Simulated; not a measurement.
# BaTiO3 (Pm-3m): a soft mode frozen in

Aim: this structure of BaTiO3 (Pm-3m) is to be tested for unstable modes, and one is followed downhill.

Method: DFT PBEsol, scalar-relativistic, plane waves, PAW.

### 1. Set-up

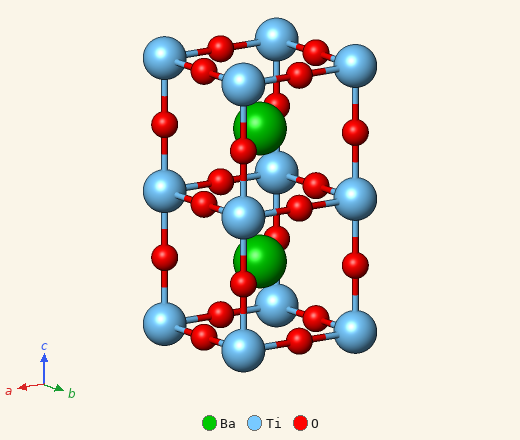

Start, viewed from a free direction; barium green, titanium blue, oxygen red. 1×1×2 cells are drawn. Some periodic images of atoms are drawn too.

### 2. Zone-centre response

The cell comes from relaxations at this level that are not shown. The zone centre is the only wavevector solved here; it holds the modes that light can see, as far as symmetry allows. The response to a homogeneous field gives the Born charges and the dielectric tensor, and its change with displacement the Raman tensors.

The input, input.yaml:

```yaml
crystal:
  lattice:
    - [3.9698861529, 0.0, 0.0]
    - [0.0, 3.9698861529, 0.0]
    - [0.0, 0.0, 3.9698861529]
  atoms:
    - { symbol: Ba, position: [0.5, 0.5, 0.5] }
    - { symbol: Ti, position: [0.0, 0.0, 0.0] }
    - { symbol: O, position: [0.5, 0.0, 0.0] }
    - { symbol: O, position: [0.0, 0.5, 0.0] }
    - { symbol: O, position: [0.0, 0.0, 0.5] }
kpoints:
  mp_grid: { grid: [8, 8, 8] }
hamiltonian:
  xc: pbesol
scf:
  occupations: { method: fixed }
output:
  eigenvalues: true
phonons:
  method: dfpt
  dielectric: true
  rigid_motions: translations
  raman: true
```

On the command line:

```console
$ dft run input.yaml --threads 4 --pin off --max-ram 7168MiB --backend cpu --events-out ev --progress --plain --runs-dir out
```

Numbers of over 12 decimals in the logs are rounded to 6 here.

Output:

```text
Engine: dft, aarch64-unknown-linux-gnu
Pseudopotentials: kind: paw
Pseudopotential: Ba, paw, valence charge 10, recommended cutoff 420 eV (normal), Ba.paw
Pseudopotential: Ti, paw, valence charge 12, recommended cutoff 420 eV (normal), Ti.paw
Pseudopotential: O, paw, valence charge 6, recommended cutoff 420 eV (normal), O.paw
Functional definition: PBEsol
  exchange = pbesol_x
  correlation = pbesol_c
Crystal: 5 atoms, lattice volume = 62.565 Å³
Basis set: ecut = 420 eV, 1237 PW (Γ), exchange–correlation on 54×54×54 points (8 copies of the dense FFT grid, shifted against one another)
Bands: 25, of which v1, the nominal top of the filled ones, is band 20 counted from 1 (19 counted from 0)
Symmetry: 48 space group operations
k-points: 170 of 512 (irreducible under 2 space group operations, time reversal used)
Non-local potential: Ba, projectors of the file, l = 0: 3, l = 1: 2, l = 2: 2, l = 3: 2
Non-local potential: Ti, projectors of the file, l = 0: 3, l = 1: 2, l = 2: 3, l = 3: 1
Non-local potential: O, projectors of the file, l = 0: 2, l = 1: 2, l = 2: 1
PAW form: soft (Blöchl's): semilocal exchange-correlation on the pseudo side does not see the compensation charge
PAW frozen core: Ba, regenerated for the run's functional, and the local potential with it (the file was generated under x = pbe(κ = 0.804, μ = 0.219515), c = pbe(β = 0.066725))
PAW frozen core: Ti, regenerated for the run's functional, and the local potential with it (the file was generated under x = pbe(κ = 0.804, μ = 0.219515), c = pbe(β = 0.066725))
PAW frozen core: O, regenerated for the run's functional, and the local potential with it (the file was generated under x = pbe(κ = 0.804, μ = 0.219515), c = pbe(β = 0.066725))
PAW one-centre angular grid: Ba, 194 points (default); XC on 64 Gauss nodes
PAW one-centre angular grid: Ti, 590 points (default); XC on 64 Gauss nodes
PAW one-centre angular grid: O, 110 points (default); XC on 64 Gauss nodes
Initial density: superposition of atomic densities (neutral atoms: chi_scale 0, normalization atom), corrected by the library's trained network
Initial wavefunctions: pseudopotential atomic-orbital guess
Functional: x = pbesol(κ = 0.804, μ = 0.123457), c = pbesol(β = 0.046)
SCF iter   1: F=—  HF=-10027.496022 eV  |F-HF|=—  |Δ(HF+E_count)|=         —  Δρ=1.69e-2  dr2=1.54e-1  ethr=1.77e-3  ⟨swp⟩=4.4  Hψ=17932  notcnv=0  defer=358
preconditioner: auto → Resta (q_TF=auto, 2.532 Å⁻¹)  ε∞=5.9  [insulator: Δε(μ)=1.625 eV  Ē_g=11.949 eV  n_scr=18 (ndim 8)  ℏωp=26.6 eV  f_vac=0.000  ε∞_Penn≈5.9]
SCF iter   2: F=—  HF=-10027.469962 eV  |F-HF|=—  |Δ(HF+E_count)|=   2.61e-2  Δρ=8.14e-3  dr2=4.05e-2  ethr=3.84e-4  ⟨swp⟩=2.0  Hψ=7709  notcnv=0  defer=389
SCF iter   3: F=—  HF=-10027.462768 eV  |F-HF|=—  |Δ(HF+E_count)|=   7.19e-3  Δρ=1.93e-3  dr2=2.02e-3  ethr=1.01e-4  ⟨swp⟩=2.7  Hψ=6219  notcnv=0  defer=436
SCF iter   4: F=—  HF=-10027.462483 eV  |F-HF|=—  |Δ(HF+E_count)|=   2.85e-4  Δρ=6.33e-4  dr2=1.69e-4  ethr=5.05e-6  ⟨swp⟩=2.1  Hψ=7817  notcnv=0  defer=486
SCF iter   5: F=—  HF=-10027.462517 eV  |F-HF|=—  |Δ(HF+E_count)|=   3.42e-5  Δρ=1.35e-4  dr2=1.26e-5  ethr=4.22e-7  ⟨swp⟩=2.5  Hψ=6853  notcnv=0  defer=491
SCF iter   6: F=—  HF=-10027.462518 eV  |F-HF|=—  |Δ(HF+E_count)|=   8.96e-7  Δρ=4.57e-5  dr2=1.33e-6  ethr=3.16e-8  ⟨swp⟩=2.0  Hψ=6941  notcnv=0  defer=171
SCF iter   7: F=—  HF=-10027.462518 eV  |F-HF|=—  |Δ(HF+E_count)|=   2.05e-7  Δρ=7.47e-6  dr2=3.08e-8  ethr=3.34e-9  ⟨swp⟩=2.1  Hψ=6557  notcnv=0  defer=170
SCF iter   8: F=—  HF=-10027.462518 eV  |F-HF|=—  |Δ(HF+E_count)|=   7.47e-9  Δρ=8.90e-7  dr2=4.95e-10  ethr=7.71e-11  ⟨swp⟩=2.0  Hψ=7057  notcnv=0  defer=170
SCF iter   9: F=-10027.462518 eV  HF=-10027.462518 eV  |F-HF|=3.64e-12  |Δ(HF+E_count)|=  1.71e-10  Δρ=1.43e-7  dr2=1.26e-11  ethr=1.00e-12  ⟨swp⟩=12.5  Hψ=30235  notcnv=0
SCF 1 converged in 9 iterations: F = -10027.462518 eV  dr2 = 1.26e-11
  greatest PAW one-centre occupation: 0.999 electrons in one spin orbital (limit 2), on the Ti atom at site 1 (counted from 0), in its partial waves of l = 0
DFPT response loops at Γ: preconditioner auto → none (the input reference at scf.mixing.eps_inf says where Resta's filter doesn't serve); β = 0.50; Broyden in place of MSR1
── the response to a field inside a basis, on 8×8×8 k-points: an SCF that follows is theirs, and a resumed run solves both again ──
Bands: 21, of which v1, the nominal top of the filled ones, is band 20 counted from 1 (19 counted from 0)
k-points: 20
Initial density: handed on by an earlier stage of this run
Initial wavefunctions: pseudopotential atomic-orbital guess (no wavefunctions were taken with the density)
Eigensolver: Dense (20 Hₖ)
SCF iter   1: F=—  HF=-10027.458643 eV  |F-HF|=—  |Δ(HF+E_count)|=         —  Δρ=4.90e-4  dr2=2.95e-5  ethr=1.00e-1
preconditioner: auto → Resta (q_TF=auto, 2.532 Å⁻¹)  ε∞=7.3  [insulator: Δε(μ)=1.974 eV  Ē_g=10.600 eV  n_scr=18 (ndim 8)  ℏωp=26.6 eV  f_vac=0.000  ε∞_Penn≈7.3]
SCF iter   2: F=—  HF=-10027.458641 eV  |F-HF|=—  |Δ(HF+E_count)|=   1.89e-6  Δρ=2.22e-4  dr2=1.36e-5  ethr=7.36e-8
SCF iter   3: F=—  HF=-10027.458641 eV  |F-HF|=—  |Δ(HF+E_count)|=   1.36e-7  Δρ=1.22e-4  dr2=2.79e-6  ethr=3.39e-8
SCF iter   4: F=—  HF=-10027.458641 eV  |F-HF|=—  |Δ(HF+E_count)|=   4.71e-8  Δρ=2.10e-5  dr2=1.55e-7  ethr=6.97e-9
SCF iter   5: F=—  HF=-10027.458641 eV  |F-HF|=—  |Δ(HF+E_count)|=   1.52e-8  Δρ=3.46e-6  dr2=1.22e-8  ethr=3.88e-10
SCF iter   6: F=—  HF=-10027.458641 eV  |F-HF|=—  |Δ(HF+E_count)|=   2.28e-9  Δρ=8.82e-7  dr2=5.17e-10  ethr=3.04e-11
SCF iter   7: F=-10027.458641 eV  HF=-10027.458641 eV  |F-HF|=1.09e-11  |Δ(HF+E_count)|=  1.82e-11  Δρ=1.73e-7  dr2=2.27e-11  ethr=1.29e-12
SCF 1 converged in 7 iterations: F = -10027.458641 eV  dr2 = 2.27e-11
DFPT response loops at Γ: mixed as the last ones told, above
DFPT response loops at Γ: mixed as the last ones told, above
SCF converged after 9 iterations
Free energy (F): -10027.462518 eV
Harris-Foulkes:  -10027.462518 eV  (|F-HF|=3.64e-12)
Internal energy: -10027.462518 eV  (E = F + TS)
E sigma→0 (E₀):  -10027.462518 eV
Fermi energy:    10.508798 eV
--- Per-component energies (eV) ---
  E_band       = -129.625273
  E_kinetic    = 969.250689
  E_local      = -2060.413132  (includes V_loc(G=0)·N_el)
  E_nonlocal   = 206.952582
  E_hartree    = 804.008039
  E_xc         = -486.768823
  E_vxc        = -543.795360  (∫ρ·V_xc dr)
  E_paw        = -6616.850928  (= ΣΔE_a)
  E_vpaw       = -309.643519  (= ΣTr[D̂ρ^β])
  E_aug_tail   = 0.007472  (compensation charges beyond the density's cutoff)
  E_ewald      = -2844.045097
  E_core_change = 0.396681  (= ΣΔE_core)
  E_smearing   = -0.000000  (= −TS)
  E_closure    = 0.000000  (closes the sum)
  Σ components = -10027.462518   (vs F -10027.462518, Δ=0.00e0)
--- Band table (eV; the first three rows and the last of 170) ---
  k-point 0: bands = [... 16 lower, 9.3388, 10.4315, 10.4315, 10.4315, 12.3251, 12.3251, 12.3251, 14.6886, ... 1 higher]
  k-point 1: bands = [... 16 lower, 9.1999, 10.0238, 10.3104, 10.3104, 12.3452, 12.6612, 12.6612, 14.6903, ... 1 higher]
  k-point 2: bands = [... 16 lower, 8.8989, 9.2940, 10.0853, 10.0853, 12.3947, 13.3406, 13.3406, 14.6931, ... 1 higher]
  k-point 169: bands = [... 16 lower, 8.1774, 10.5088, 10.5088, 10.5088, 14.8902, 14.8902, 14.8902, 17.3726, ... 1 higher]
--- Phonons (Γ-DFPT): 4 representative perturbations + reference, on 170 of 512 k-points (Σ response iterations 13) ---
  k mesh reduced under 2 symmetry operations, with k and −k counted as one. Each operation leaves every solved perturbation unchanged. A smaller set is not considered because the run solves the response to a homogeneous field
  ASR residual: 1.359e-4 → 0.000e0 eV/Å²; symmetrization residual: 2.064e-6 eV/Å²
  ASR residual per site (eV/Å²): 1.64e-5 2.14e-5 1.36e-4 1.36e-4 1.36e-4
  Γ frequencies (cm⁻¹): -187.88 -187.88 -187.88 0.00 0.00 0.00 172.61 172.61 172.61 280.80 280.80 280.80 467.19 467.19 467.19
  ε∞ (high-frequency dielectric tensor):
        6.727121     0.000000     0.000000
        0.000000     6.727121     0.000000
        0.000000     0.000000     6.727121
  softest optical mode at Γ: -187.88 cm⁻¹; the repairs (sum rule, projections) moved no ω² at Γ by more than (1.68 cm⁻¹)²
  Born effective charges Z* (e; rows j = field, columns β = displacement):
    site 0:
         2.77822    0.00000   -0.00000
         0.00000    2.77822    0.00000
        -0.00000    0.00000    2.77822
    site 1:
         7.34149    0.00000   -0.00000
         0.00000    7.34149    0.00000
        -0.00000    0.00000    7.34149
    site 2:
        -5.80473   -0.00000   -0.00000
         0.00000   -2.15749    0.00000
        -0.00000    0.00000   -2.15749
    site 3:
        -2.15749    0.00000    0.00000
         0.00000   -5.80473    0.00000
         0.00000    0.00000   -2.15749
    site 4:
        -2.15749   -0.00000    0.00000
        -0.00000   -2.15749    0.00000
         0.00000    0.00000   -5.80473
  Z* charge neutrality: 2.248e-4 e pre-enforcement
  solved inside a basis spanned on kpoints, on 8×8×8 k-points transformed towards the longest dipole: ε∞ is read to err by 1.9e-2, Z* by 2.4e-2 e (field_mesh: kpoints solves on kpoints); Z* is corrected for what the basis lacks
  Raman tensors (in the event stream and the table raman_tensors.tsv): an entry may err by 1.8e-3 Å², one of the second-order susceptibility by 7.6e-19 pm/V (basis, points and sum rule); their sum over the sites missed zero by 1.221e-20 Å² ahead of its enforcement
  optical modes at Γ without the LO–TO term, one row a degenerate level:
      ω (cm⁻¹)  modes    IR ((D/Å)²/amu)  static Raman (Å⁴/amu)  depolarisation
       -187.88      3           253.1055                 0.0000               —
        172.61      3             6.6931                 0.0000               —
        280.80      3             0.0000                 0.0000               —
        467.19      3             8.0623                 0.0000               —
  optical modes at Γ + LO–TO along q̂ = [1.0000, 0.0000, 0.0000]:
      ω (cm⁻¹)  modes    IR ((D/Å)²/amu)  static Raman (Å⁴/amu)  depolarisation
       -187.88      2           168.7370                 0.0000               —
        166.77      1             0.0661                 0.0000               —
        172.61      2             4.4621                 0.0000               —
        280.80      3             0.0000                 0.0000               —
        449.99      1             3.1482                 0.0000               —
        467.19      2             5.3749                 0.0000               —
        659.48      1            86.0727                 0.0000               —
  optical modes at Γ + LO–TO along q̂ = [0.0000, 1.0000, 0.0000]:
      ω (cm⁻¹)  modes    IR ((D/Å)²/amu)  static Raman (Å⁴/amu)  depolarisation
       -187.88      2           168.7370                 0.0000               —
        166.77      1             0.0661                 0.0000               —
        172.61      2             4.4621                 0.0000               —
        280.80      3             0.0000                 0.0000               —
        449.99      1             3.1482                 0.0000               —
        467.19      2             5.3749                 0.0000               —
        659.48      1            86.0727                 0.0000               —
  optical modes at Γ + LO–TO along q̂ = [0.0000, 0.0000, 1.0000]:
      ω (cm⁻¹)  modes    IR ((D/Å)²/amu)  static Raman (Å⁴/amu)  depolarisation
       -187.88      2           168.7370                 0.0000               —
        166.77      1             0.0661                 0.0000               —
        172.61      2             4.4621                 0.0000               —
        280.80      3             0.0000                 0.0000               —
        449.99      1             3.1482                 0.0000               —
        467.19      2             5.3749                 0.0000               —
        659.48      1            86.0727                 0.0000               —
```

Wall time 4.2 min (4 threads of Arm Neoverse N1, shared host); peak memory 1.4 GiB; 14 min of CPU time.

Reading the cycles: dr2 is the Hartree energy of the density residual (eV), the measure of convergence; HF is the Harris–Foulkes estimate of the energy, which meets the free energy F at convergence.

This step gave:

```yaml
gap_on_the_k_mesh: 1.816 eV
volume_per_atom: 12.51 Å³
sum_rule_residual_before_enforcement: 1.36e-4 eV/Å²
miss_of_the_charge_sum_rule: 2.25e-4 e
estimated_error_of_the_dielectric_tensor: 0.01883
estimated_error_of_the_born_charges: 0.02384 e
point_group: m-3m
highest_optical_mode_at_the_zone_centre_no_lo_to_term: 467.2 cm⁻¹
lowest_optical_zone_centre_mode: -187.9 cm⁻¹
mean_high_frequency_dielectric_constant: 6.727
largest_born_charge_third_of_the_trace: 7.341 e
top_of_the_zone_centre_spectrum_with_the_field: 659.5 cm⁻¹
```

Without the LO-TO term. Patterns of degenerate modes are one choice out of their space. Modes at Γ, with each element's share of the kinetic energy (negative means imaginary):

```csv
mode,frequency (cm⁻¹),symmetry,Ba %,Ti %,O %
1,-187.9,T1u,0,46,54
2,-187.9,T1u,0,46,54
3,-187.9,T1u,0,46,54
4,0.0,acoustic,59,21,21
5,0.0,acoustic,59,21,21
6,0.0,acoustic,59,21,21
7,172.6,T1u,41,31,28
8,172.6,T1u,41,31,28
9,172.6,T1u,41,31,28
10,280.8,T2u,0,0,100
11,280.8,T2u,0,0,100
12,280.8,T2u,0,0,100
13,467.2,T1u,0,3,97
14,467.2,T1u,0,3,97
15,467.2,T1u,0,3,97
```

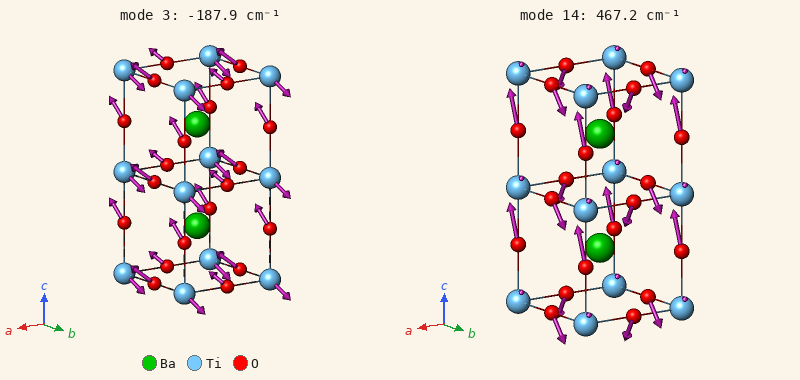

Displacement patterns of modes 3 and 14 at Γ; arrows are exaggerated. 1×1×2 cells are drawn. Some periodic images of atoms are drawn too.

Before it was imposed, the acoustic sum rule was missed by 1.4e-4 eV/Å² and the charge sum rule by 2.2e-4 e. Small misses are needed for a sound result but don't prove that mesh and cutoff are converged. The lowest optical mode is imaginary, 187.9i cm⁻¹, so the energy falls along it.

### 3. The mode frozen in, largest atomic shift 0 Å

The mode followed lies at Γ with frequency 187.9i cm⁻¹ and is 3-fold degenerate, the softest among the wavevectors solved. At small amplitude the distorted cell has space group no. 38 by a symmetry search on the positions. The undistorted cell that holds it gives the zero of energy on the same k mesh.

input.yaml, as its differences from that of step 2:

```diff
@@ -16,9 +16,6 @@
 scf:
-  occupations: { method: fixed }
+  occupations: { method: gaussian, width: 0.02 }
 output:
+  forces: true
+  stress: true
   eigenvalues: true
-phonons:
-  method: dfpt
-  dielectric: true
-  rigid_motions: translations
-  raman: true
```

Output:

```text
[...]
Crystal: 5 atoms, lattice volume = 62.565 Å³
Basis set: ecut = 420 eV, 1237 PW (Γ), exchange–correlation on 54×54×54 points (8 copies of the dense FFT grid, shifted against one another)
Bands: 25, of which v1, the nominal top of the filled ones, is band 20 counted from 1 (19 counted from 0)
Symmetry: 48 space group operations
[...]
k-points: 35 of 512
[...]
k-point 0: bands = [... 16 lower, 9.3389, 10.4315, 10.4315, 10.4315, 12.3252, 12.3252, 12.3252, 14.6887, ... 1 higher]
  k-point 1: bands = [... 16 lower, 9.2000, 10.0238, 10.3104, 10.3104, 12.3453, 12.6613, 12.6613, 14.6904, ... 1 higher]
  k-point 2: bands = [... 16 lower, 8.8990, 9.2940, 10.0854, 10.0854, 12.3948, 13.3407, 13.3407, 14.6932, ... 1 higher]
  k-point 34: bands = [... 16 lower, 8.1775, 10.5088, 10.5088, 10.5088, 14.8903, 14.8903, 14.8903, 17.3726, ... 1 higher]
[key lines of the parts left out:]
SCF converged after 6 iterations
Free energy (F): -10027.462518 eV
Fermi energy:    11.417036 eV
P = ⅓ Tr σ = -0.0078 GPa (-0.078 kbar)
```

The job ended after 5.1 s (4 threads; peak memory 0.39 GiB).

Numbers from this step:

```
pressure                         : -0.007837 GPa
energy from the undistorted cell : 0 meV/atom
```

At this level the gap is 1.82 eV on the k-mesh of the self-consistent run, which can miss the band edges.

### 4. The mode frozen in, largest atomic shift 0.08 Å

The atoms are moved along the unstable eigenvector, the largest shift by 0.08 Å, with the cell fixed.

input.yaml, the sections that differ from step 3:

```yaml
crystal:
  lattice:
    - [3.9698861529, 0.0, 0.0]
    - [0.0, 3.9698861529, 0.0]
    - [0.0, 0.0, 3.9698861529]
  atoms:
    - { symbol: Ba, position: [0.5, 0.5001706, 0.5001706] }
    - { symbol: Ti, position: [0.0, 0.0118283595, 0.0118283595] }
    - { symbol: O, position: [0.5, -0.009555608, -0.009555608] }
    - { symbol: O, position: [0.0, 0.482257908, -0.009555608] }
    - { symbol: O, position: [0.0, -0.009555608, 0.482257908] }
# kpoints, hamiltonian, scf, output: as in step 3
```

Output:

```text
[...]
Crystal: 5 atoms, lattice volume = 62.565 Å³
Basis set: ecut = 420 eV, 1237 PW (Γ), exchange–correlation on 54×54×54 points (8 copies of the dense FFT grid, shifted against one another)
Bands: 25, of which v1, the nominal top of the filled ones, is band 20 counted from 1 (19 counted from 0)
Symmetry: 4 space group operations
[...]
k-points: 105 of 512 (time reversal used)
[...]
--- Band table (eV; the first three rows and the last of 105) ---
  k-point 0: bands = [... 16 lower, 9.3179, 10.2013, 10.2077, 10.2731, 12.5843, 12.6847, 12.8052, 14.9293]
  k-point 1: bands = [... 16 lower, 9.2116, 9.8949, 10.1143, 10.2014, 12.6430, 12.9358, 13.0179, 14.9529]
  k-point 2: bands = [... 16 lower, 8.9388, 9.3005, 9.9242, 10.0139, 12.6922, 13.5544, 13.5760, 14.9549]
  k-point 104: bands = [... 16 lower, 8.2018, 10.4238, 10.4923, 10.5056, 14.9662, 15.0286, 15.0491, 17.2390]
[key lines of the parts left out:]
SCF converged after 6 iterations
Free energy (F): -10027.474087 eV
Fermi energy:    11.544932 eV
P = ⅓ Tr σ = 1.7813 GPa (17.813 kbar)
```

Elapsed: 17 s, on 4 threads; peak memory 0.49 GiB.

This step gave:

```
pressure                         : 1.781 GPa
gap on the k-mesh                : 2.079 eV
energy from the undistorted cell : -2.314 meV/atom
```

The energy, extrapolated to zero smearing, is -2.31 meV/atom against the undistorted cell.

The run ends at a pressure of 1.78 GPa, with forces up to 0.12 eV/Å.

### 5. Energy along the mode, all amplitudes (two of the runs are shown above)

An imaginary frequency means negative curvature, so the energy should fall and then rise again as anharmonic terms take over.

This step gave:

| Item | Value |
| --- | --- |
| depth at the lowest point sampled | 2.314 meV/atom |
| largest atomic shift at that point | 0.08 Å |

The energy from the parent by largest atomic shift:

```csv
largest atomic shift (Å),energy from the parent (meV/atom)
0.0000,0
0.0400,-1.25
0.0800,-2.31
0.1400,12.2
```

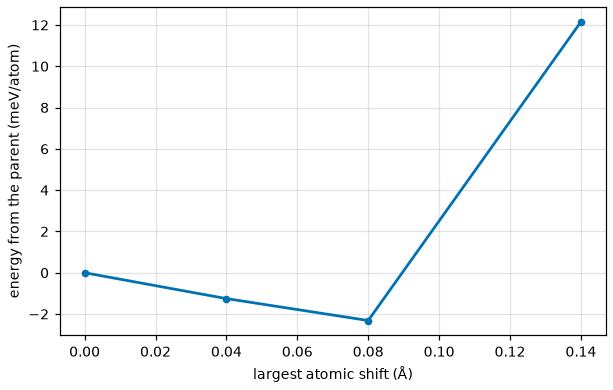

Energy from the parent against largest atomic shift.

Displacement at unit largest shift by atom:

```csv
atom,x (Å),y (Å),z (Å),size
Ba1,0.000,0.008,0.008,0.011
Ti2,0.000,0.587,0.587,0.830
O3,0.000,-0.474,-0.474,0.670
O4,0.000,-0.880,-0.474,1.000
O5,0.000,-0.474,-0.880,1.000
```

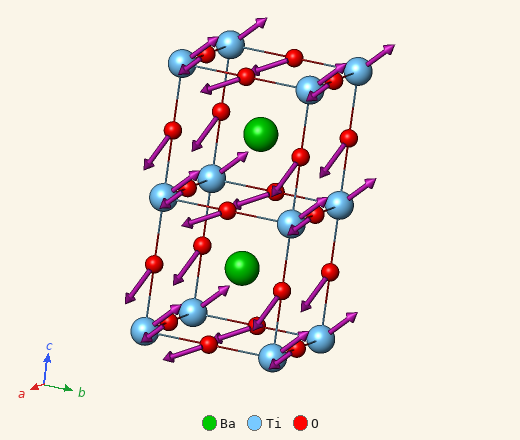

Displacement at unit largest shift as arrows, the longest 1.000 Å. 1×1×2 cells are drawn. Some periodic images of atoms are drawn too.

The lowest of the steps tried is at 0.08 Å, 2.31 meV/atom below the parent; the bottom of the well need not coincide with a step.

[end of part 1 of 3]

[Logs are printed without paths, hosts, clocks, repeated set-up lines and the standing remarks that a program may print on its own settings, such as how far it seeks lower states.]

[Hosts, paths, dates, database ids (printed as entryN), source tags and the programs' standing remarks are cut or masked in the printed files.]
